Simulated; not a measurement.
**Vibrations at VN3H in C (Fd-3m)**

Aim: the vibrational modes that VN3H brings to C (Fd-3m) at charge 0. Model: a cell of 64 host atoms with 1 site emptied, 3 N put on sites of the host and 1 H added, relaxed beforehand.

Measured beforehand: C-H stretch, tentatively VN3H centre: 3107 cm⁻¹ at 300 K, by FTIR microscopy, transmission; sample: CO2-rich single-crystal diamond plates, HPHT treated (“Shift of CO2-I absorption bands in diamond: a pressure or compositional effect  A FTIR mapping study”, 2021, arxiv:2102.00244).

Main program and level: unnamed code; plane-wave PAW DFT, LDA; finite-displacement force constants among the atoms nearest to a defect, the others at rest.

## 1. The structure

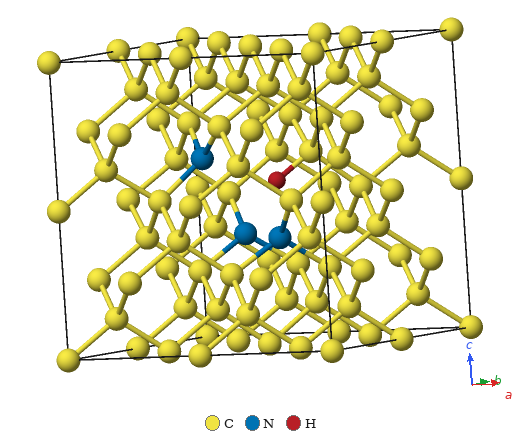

Start, viewed slightly off an axis; carbon yellow, nitrogen blue, hydrogen red. Bonds to atoms that aren't drawn are left out. Some periodic images of atoms are drawn too.

The cell holds 64 atoms: 60 C, 3 N and 1 H. Cell: a = 7.063 Å, b = 7.063 Å, c = 7.063 Å, α = 90.0°, β = 90.0°, γ = 90.0°. It derives from C (space group Fd-3m). Nearest the centre at fractional (0.500, 0.500, 0.500): H64 at 0.54 Å, C60 at 1.62 Å, N23 at 1.67 Å, N16 at 1.68 Å, N38 at 1.68 Å, C19 at 2.48 Å, C28 at 2.48 Å, C12 at 2.49 Å.

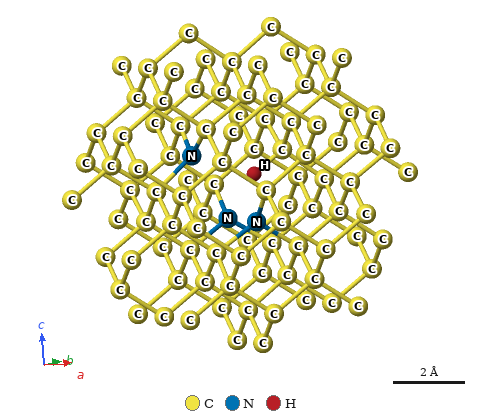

The atoms within 5 Å of the centre.

The cell's shortest repeat is 7.1 Å.

## 2. Vibrational modes, charge 0

Forces under small displacements give the force constants. A mode that lives on the defect needs only the atoms around it, at up to six displacements each.

The 5 atoms nearest to the defect's starting centre are displaced in turn, the others stay at rest.

Contents of phon.q0/input.yaml:

```yaml
crystal:
  lattice:
    - [7.06345877, 0.0, 0.0]
    - [0.0, 7.06345877, 0.0]
    - [0.0, 0.0, 7.06345877]
  atoms:
    - { symbol: C, position: [0.00040488204, -0.00095569952, -0.00030617772] }
    - { symbol: C, position: [0.00261597446, 0.2496851418, 0.25034547764] }
    - { symbol: C, position: [0.25106120691, 0.00126707812, 0.25033632291] }
    - { symbol: C, position: [0.25104332521, 0.24969676404, 0.00191091758] }
    - { symbol: C, position: [0.12609022189, 0.1247340082, 0.1253841395] }
    - { symbol: C, position: [0.12869616941, 0.37678358349, 0.37744022483] }
    - { symbol: C, position: [0.3781579457, 0.12734255388, 0.3774359592] }
    - { symbol: C, position: [0.37814665848, 0.37679168989, 0.12798489904] }
    - { symbol: C, position: [0.00054561608, -0.00081407571, 0.49977136775] }
    - { symbol: C, position: [-0.00073448783, 0.24875695139, 0.74920229638] }
    - { symbol: C, position: [0.25010386274, -0.00210369859, 0.74920943866] }
    - { symbol: C, position: [0.25184632845, 0.25047660962, 0.50546990859] }
    - { symbol: C, position: [0.1241965427, 0.12283471597, 0.62455767396] }
    - { symbol: C, position: [0.12422270668, 0.37421910089, 0.87624654418] }
    - { symbol: C, position: [0.37555655141, 0.1228543983, 0.87625485817] }
    - { symbol: "N", position: [0.36368208913, 0.36231296861, 0.6370210945] }
    - { symbol: C, position: [0.00054023365, 0.49913293361, -0.00017643475] }
    - { symbol: C, position: [-0.00073354845, 0.74856496501, 0.24939544973] }
    - { symbol: C, position: [0.25182864424, 0.5048171013, 0.25112245693] }
    - { symbol: C, position: [0.25011994458, 0.74855872113, -0.00144794578] }
    - { symbol: C, position: [0.12419227031, 0.62391198872, 0.12347563355] }
    - { symbol: C, position: [0.12422422406, 0.87561438093, 0.37485205139] }
    - { symbol: "N", position: [0.36365153183, 0.63637801432, 0.3629525879] }
    - { symbol: C, position: [0.37557907666, 0.87560482643, 0.12350906385] }
    - { symbol: C, position: [0.00060765818, 0.49920698211, 0.49984947501] }
    - { symbol: C, position: [0.00186104937, 0.74853436616, 0.74918545558] }
    - { symbol: C, position: [0.25135501573, 0.49386767939, 0.74919544235] }
    - { symbol: C, position: [0.25133798894, 0.74855903263, 0.49451345508] }
    - { symbol: C, position: [0.12818930157, 0.62174958719, 0.62239202421] }
    - { symbol: C, position: [0.12557004576, 0.8735726073, 0.87423399311] }
    - { symbol: C, position: [0.37672516542, 0.62268408518, 0.87326785426] }
    - { symbol: C, position: [0.37671199122, 0.87262501238, 0.62332211709] }
    - { symbol: C, position: [0.50048991092, -0.00081366816, -0.0001741292] }
    - { symbol: C, position: [0.50618318756, 0.25048456442, 0.25112438376] }
    - { symbol: C, position: [0.74990804798, -0.00210467464, 0.24940113283] }
    - { symbol: C, position: [0.74992047976, 0.24875037049, -0.00144572995] }
    - { symbol: C, position: [0.62526936625, 0.12283302029, 0.12348110782] }
    - { symbol: "N", position: [0.63774284624, 0.36231657195, 0.36294501734] }
    - { symbol: C, position: [0.87695189007, 0.12285609702, 0.37486107818] }
    - { symbol: C, position: [0.87696959941, 0.3742101754, 0.12350642473] }
    - { symbol: C, position: [0.50056422257, -0.00075671612, 0.49985001794] }
    - { symbol: C, position: [0.49521857429, 0.24997141236, 0.74920285133] }
    - { symbol: C, position: [0.74990632304, 0.00051062882, 0.74918287288] }
    - { symbol: C, position: [0.74990601012, 0.24998747988, 0.49450928472] }
    - { symbol: C, position: [0.62310507016, 0.12682381224, 0.62239483167] }
    - { symbol: C, position: [0.6240277453, 0.3753443483, 0.87327168755] }
    - { symbol: C, position: [0.87494702724, 0.12421861093, 0.87422990416] }
    - { symbol: C, position: [0.8739804977, 0.37535862316, 0.62332092956] }
    - { symbol: C, position: [0.50056522252, 0.49920579157, -0.00010584327] }
    - { symbol: C, position: [0.495217601, 0.74853821809, 0.25064349253] }
    - { symbol: C, position: [0.74992062599, 0.49387196136, 0.25062266705] }
    - { symbol: C, position: [0.74989620316, 0.74854218089, 0.00115150598] }
    - { symbol: C, position: [0.62310595364, 0.62174601705, 0.12747619628] }
    - { symbol: C, position: [0.62403389113, 0.87261010056, 0.37600600882] }
    - { symbol: C, position: [0.87398932834, 0.62268149188, 0.37599745257] }
    - { symbol: C, position: [0.87493755168, 0.87358267998, 0.12486089806] }
    - { symbol: C, position: [0.50201331096, 0.74995928263, 0.75059413702] }
    - { symbol: C, position: [0.75129865224, 0.50064420083, 0.7505969721] }
    - { symbol: C, position: [0.75132122951, 0.74995281237, 0.50129607625] }
    - { symbol: C, position: [0.63289508423, 0.63153740643, 0.63217324274] }
    - { symbol: C, position: [0.62451156374, 0.87515532829, 0.87579191926] }
    - { symbol: C, position: [0.87649775592, 0.62314486758, 0.87579338177] }
    - { symbol: C, position: [0.87651717802, 0.87515252574, 0.62379295582] }
    - { symbol: H, position: [0.54458346613, 0.54325404502, 0.54384367747] }
  host:
    repeats: [2, 2, 2]
    atoms:
      - { symbol: C, position: [0.0, 0.0, 0.0] }
      - { symbol: C, position: [0.0, 0.5, 0.5] }
      # ... 6 more atoms of the perfect host
basis:
  ecutwfc: 420
  xc_grid: 2
hamiltonian:
  xc: lda
kpoints:
  mp_grid: { grid: [1, 1, 1] }
scf:
  occupations: { method: fermi_dirac, width: 0.01 }
  max_iter: 60
output: {}
checkpoint:
  read: "../q0.relax_smeared.run"
  write: "../phon.q0.run"
  compress: false
  write_wavefunctions: false
  write_every: 100000
phonons:
  supercell: [1, 1, 1]
  displaced_sites: [15, 22, 37, 59, 63]
```

Launch:

```bash
> dft run input.yaml --threads 4 --pin off --max-ram 7536MiB --backend cpu --events-out ev --progress --plain --runs-dir out
```

Numbers of over 12 decimals in the logs are rounded to 6 here.

The program printed:

```text
[... repeated set-up lines and file paths are left out, and long positions are rounded to six places ...]
Engine: dft, aarch64-unknown-linux-gnu
Pseudopotentials: kind: paw
Pseudopotential: C, paw, valence charge 4, recommended cutoff 420 eV (normal), C.paw
Pseudopotential: N, paw, valence charge 5, recommended cutoff 420 eV (normal), N.paw
Pseudopotential: H, paw, valence charge 1, recommended cutoff 420 eV (normal), H.paw
Functional definition: SPW92
  exchange = slater_x
  correlation = pw_c
Crystal: 64 atoms, lattice volume = 352.413 Å³
Basis set: ecut = 420 eV, 6931 PW (Γ), exchange–correlation on 96×96×96 points (8 copies of the dense FFT grid, shifted against one another)
Bands: 192, of which v1, the nominal top of the filled ones, is band 128 counted from 1 (127 counted from 0)
Symmetry: 1 space group operations
k-points: 1
Non-local potential: C, projectors of the file, l = 0: 2, l = 1: 2, l = 2: 1
Non-local potential: N, projectors of the file, l = 0: 2, l = 1: 2, l = 2: 1
Non-local potential: H, projectors of the file, l = 0: 2, l = 1: 1
PAW form: soft (Blöchl's): semilocal exchange-correlation on the pseudo side does not see the compensation charge
PAW frozen core: C, regenerated for the run's functional, and the local potential with it (the file was generated under x = pbe(κ = 0.804, μ = 0.219515), c = pbe(β = 0.066725))
PAW frozen core: N, regenerated for the run's functional, and the local potential with it (the file was generated under x = pbe(κ = 0.804, μ = 0.219515), c = pbe(β = 0.066725))
PAW one-centre angular grid: C, 110 points (default); XC on 64 Gauss nodes
PAW one-centre angular grid: N, 110 points (default); XC on 64 Gauss nodes
PAW one-centre angular grid: H, 110 points (default); XC on 64 Gauss nodes
Initial density: read from a saved state, or passed on in memory by an earlier SCF of this step, an earlier step, the calling program or the single point that the run made first
Initial wavefunctions: those read from a saved state, or passed on in memory by an earlier step or the calling program
Functional: x = slater, c = lda
iter 1 solved again at ethr=4.83e-12 eV; its pass at ethr=3.10e-3 eV (dr2=1.24e-8 eV) is discarded
SCF iter   1: F=—  HF=-15708.990908 eV  |F-HF|=—  |Δ(HF+E_count)|=         —  Δρ=2.60e-6  dr2=1.24e-8  ethr=4.83e-12  ⟨swp⟩=3.0  Hψ=543  notcnv=0
preconditioner: auto → Resta (q_TF=auto, 2.587 Å⁻¹)  ε∞=4.3  [insulator: Δε(μ)=3.786 eV  Ē_g=17.404 eV  σ=0.010 eV  W_gap=1.00  n_scr=92 (ndim 8)  ℏωp=31.6 eV  f_vac=0.000  D(μ)=0.00/eV (n_scr^D=0)  ε∞_Penn≈4.3]
SCF iter   2: F=—  HF=-15708.990908 eV  |F-HF|=—  |Δ(HF+E_count)|=   1.28e-9  Δρ=1.40e-6  dr2=3.59e-9  ethr=4.83e-12  ⟨swp⟩=2.0  Hψ=198  notcnv=0
SCF iter   3: F=—  HF=-15708.990908 eV  |F-HF|=—  |Δ(HF+E_count)|=  2.98e-10  Δρ=4.15e-7  dr2=4.85e-10  ethr=1.40e-12  ⟨swp⟩=2.0  Hψ=274  notcnv=0
SCF iter   4: F=-15708.990908 eV  HF=-15708.990908 eV  |F-HF|=7.28e-12  |Δ(HF+E_count)|=  9.82e-11  Δρ=6.33e-8  dr2=9.97e-12  ethr=1.00e-12  ⟨swp⟩=3.0  Hψ=649  notcnv=0
SCF 1 converged in 4 iterations: F = -15708.990908 eV  dr2 = 9.97e-12
[...]
SCF 2 converged in 7 iterations: F = -15708.990778 eV  dr2 = 5.38e-12
[...]
SCF 3 converged in 4 iterations: F = -15708.990784 eV  dr2 = 1.57e-12
[...]
SCF 4 converged in 8 iterations: F = -15708.990780 eV  dr2 = 2.01e-13
[...]
SCF 5 converged in 4 iterations: F = -15708.990786 eV  dr2 = 1.29e-12
[...]
SCF 6 converged in 7 iterations: F = -15708.990778 eV  dr2 = 5.39e-12
[...]
SCF 7 converged in 4 iterations: F = -15708.990783 eV  dr2 = 1.64e-12
[...]
SCF 8 converged in 7 iterations: F = -15708.990772 eV  dr2 = 5.36e-12
[...]
SCF 9 converged in 4 iterations: F = -15708.990789 eV  dr2 = 1.71e-12
[...]
SCF 10 converged in 7 iterations: F = -15708.990772 eV  dr2 = 5.71e-12
[...]
SCF 11 converged in 4 iterations: F = -15708.990789 eV  dr2 = 1.63e-12
[...]
SCF 12 converged in 8 iterations: F = -15708.990782 eV  dr2 = 1.95e-13
[...]
SCF 13 converged in 4 iterations: F = -15708.990784 eV  dr2 = 1.35e-12
[...]
SCF 14 converged in 7 iterations: F = -15708.990858 eV  dr2 = 2.47e-12
[...]
SCF 27 converged in 4 iterations: F = -15708.990786 eV  dr2 = 1.30e-12
[...]
SCF 28 converged in 7 iterations: F = -15708.990774 eV  dr2 = 5.62e-12
[...]
SCF 29 converged in 4 iterations: F = -15708.990787 eV  dr2 = 1.55e-12
[...]
SCF 30 converged in 7 iterations: F = -15708.990779 eV  dr2 = 5.45e-12
[...]
SCF 31 converged in 4 iterations: F = -15708.990782 eV  dr2 = 1.66e-12
SCF converged after 4 iterations
Free energy (F): -15708.990908 eV
Harris-Foulkes:  -15708.990908 eV  (|F-HF|=7.28e-12)
Internal energy: -15708.990908 eV  (E = F + TS)
E sigma→0 (E₀):  -15708.990908 eV
Fermi energy:    15.656054 eV
--- Per-component energies (eV) ---
  E_band       = 1086.913729
  E_kinetic    = 6028.885712
  E_local      = -4295.126332  (includes V_loc(G=0)·N_el)
  E_nonlocal   = 1813.535423
  E_hartree    = 965.666558
  E_xc         = -3100.631962
  E_vxc        = -3866.874426  (∫ρ·V_xc dr)
  E_paw        = -5870.635313  (= ΣΔE_a)
  E_vpaw       = -524.839294  (= ΣTr[D̂ρ^β])
  E_aug_tail   = -0.000480  (compensation charges beyond the density's cutoff)
  E_ewald      = -11254.694596
  E_core_change = 4.010082  (= ΣΔE_core)
  E_smearing   = -0.000000  (= −TS)
  E_closure    = -0.000000  (closes the sum)
  Σ components = -15708.990908   (vs F -15708.990908, Δ=0.00e0)
--- Forces (eV/Å), atoms counted from 1 ---
  atom   1  C      0.00003542     0.00032971     0.00040212
  atom   2  C      0.00067665     0.00030941    -0.00142803
  [... 9 atoms left out ...]
  atom  12  C     -0.00021429     0.00131285    -0.00001061
  [... 3 atoms left out ...]
  atom  16  N     -0.00331949    -0.00331206    -0.00031265
  [... 2 atoms left out ...]
  atom  19  C      0.00077246     0.00038004     0.00084666
  [... 3 atoms left out ...]
  atom  23  N     -0.00114880    -0.00120779    -0.00096439
  [... 3 atoms left out ...]
  atom  27  C     -0.00074098     0.00128667    -0.00030445
  atom  28  C      0.00033741    -0.00124605    -0.00048086
  [... 9 atoms left out ...]
  atom  38  N     -0.00090149    -0.00266653    -0.00066198
  [... 11 atoms left out ...]
  atom  50  C      0.00197625     0.00188588    -0.00264851
  [... 9 atoms left out ...]
  atom  60  C      0.00033499     0.00085612     0.00123400
  [... 3 atoms left out ...]
  atom  64  H     -0.00086425    -0.00164031    -0.00015241
  max |Σ_I F_I| component: 7.61e-7 eV/Å
--- Band table (eV) ---
  k-point 0: bands = ["-8.6581", "-6.9991", "-6.9989", "-6.5176", [... 184 left out ...] "23.9094", "23.9435", "24.0068", "24.0069"]
--- Phonons: 30 displaced members + reference (amplitude 0.0025 Å, Σ member SCF iterations 168) ---
  symmetry images taken by strict's conditions (phonons.symmetry_images: auto; settled by no image being taken that strict refuses)
  force constants formed among 5 of 64 sites (N 15, N 22, N 37, C 59, H 63); the other 59 at rest. The modes move the named sites alone.
  the frequencies, the zero-point energy and the sums are of the block with the acoustic sum rule laid on its rows. Row sums over every site: 2.3e-4 eV/Å² at the most
  transpose residual: 5.9e-5 eV/Å²
  largest component of a force at the reference: 3.3e-3 eV/Å on a named site, 2.6e-3 eV/Å on a site at rest
  frequencies among the named sites at Γ of the cell (cm⁻¹): 680.99 681.01 715.47 866.41 947.75 952.53 952.54 971.75 971.80 980.24 999.02 999.05 1325.64 1325.74 3137.31
  unstable modes among the named sites: 0
  frequencies as built, with no sum rule (cm⁻¹): 680.99 681.02 715.47 866.41 947.75 952.53 952.54 971.75 971.80 980.24 999.02 999.04 1325.65 1325.75 3137.31
  zero-point energy: 1.023318 eV/cell   skipped modes (ω ≤ 0): 0
  not written: the harmonic force-constant file, the file of eigenvectors (these modes' are written with the force constants), the density of states and the dispersion, which are of every site
```

It took 40 s on 4 threads of Arm Neoverse V1, shared host; peak memory 0.49 GiB.

Frequencies (cm⁻¹): 681, 681, 715, 866, 948, 953, 953, 972, 972, 980, 999, 999, 1326, 1326, 3137.

The highest modes, neighbours within 0.3 cm⁻¹ together, with the atoms that hold the largest share of the mass-weighted motion:

| mode (cm⁻¹) | modes | mostly on | share |
| --- | --- | --- | --- |
| 3137 | 1 | H64 | 0.93 |
| 1326 | 2 | H64 | 0.81 |
| 999 | 2 | C60 | 0.59 |
| 980 | 1 | 3 N atoms | 0.97 |
| 972 | 2 | 3 N atoms | 0.98 |
| 953 | 2 | 3 N atoms | 0.76 |
| 948 | 1 | 3 N atoms | 1.00 |
| 866 | 1 | C60 | 0.85 |

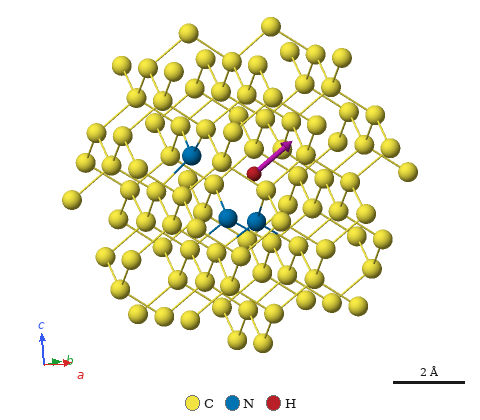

Displacements in the mode at 3137 cm⁻¹; arrows are exaggerated.

The same force constants with one atom's mass changed (harmonic; one of equivalent atoms and modes; a selection: the three modes with most weight on each atom were tried, and rows pass where the shift fits the atom's share). 0.113 u is the muon, whose zero-point motion makes the harmonic value poor.

| atom | mass (u) | new mass (u) | mode (cm⁻¹) | with the new mass (cm⁻¹) | old over new |
| --- | --- | --- | --- | --- | --- |
| C60 | 12.011 | 13.003 | 999 | 981 | 1.018 |
| C60 | 12.011 | 13.003 | 866 | 838 | 1.034 |
| C60 | 12.011 | 14.003 | 866 | 812 | 1.066 |
| H64 | 1.008 | 0.113 | 3137 | 9066 | 0.346 |
| H64 | 1.008 | 2.014 | 3137 | 2305 | 1.361 |
| H64 | 1.008 | 2.014 | 1326 | 1111 | 1.194 |
| H64 | 1.008 | 3.016 | 3137 | 1959 | 1.601 |
| N23 | 14.007 | 15.000 | 972 | 962 | 1.010 |

## 3. What came out

* atoms displaced: 5
* highest modes: 3137, 1326 (2 modes), 999 (2 modes), 980 cm⁻¹
* highest mode lies on: H64, share 0.93
* frequencies (LDA), computed and measured: 3137 and 3107 cm⁻¹

In words: The highest mode among the displaced atoms lies at 3137 cm⁻¹, with a share of 0.93 on H64. In the relaxed cell the nearest neighbours of H64 are C60 at 1.08 Å, N23 at 1.92 Å and N38 at 1.92 Å. The host's own highest mode isn't part of this session. A mode that lies inside the host's spectrum is discrete here only because the far atoms are held, so locality is settled only for modes far above it, such as stretches of hydrogen. Deuterium moves the 3137 cm⁻¹ mode to 2305 cm⁻¹, a ratio of 1.361 against √2 = 1.414 for a hydrogen on a fixed wall. These values are harmonic: anharmonicity lowers a free stretch of hydrogen by some per cent, and for hydrogen in a short hydrogen bond or a bridge it is much larger. Against the measured 3107 cm⁻¹ (arxiv:2102.00244), the nearest computed mode is 3137 cm⁻¹: 30 cm⁻¹ too high (1 %). The measured line is paired with the nearest computed mode by frequency alone. Limits: harmonic modes at zero temperature, the far atoms held, one cell of 64 atoms sampled at the zone centre, and LDA's own bond lengths, which move frequencies by a few per cent.

[Logs are printed without paths, hosts, clocks, repeated set-up lines and the standing remarks that a program may print on its own settings, such as how far it seeks lower states.]

[Hosts, paths, dates, database ids (printed as entryN), source tags and the programs' standing remarks are cut or masked in the printed files.]

[For some hosts the program warned that the k-mesh of the response run may be too coarse for force constants and the static dielectric constant; such warnings are not shown here.]
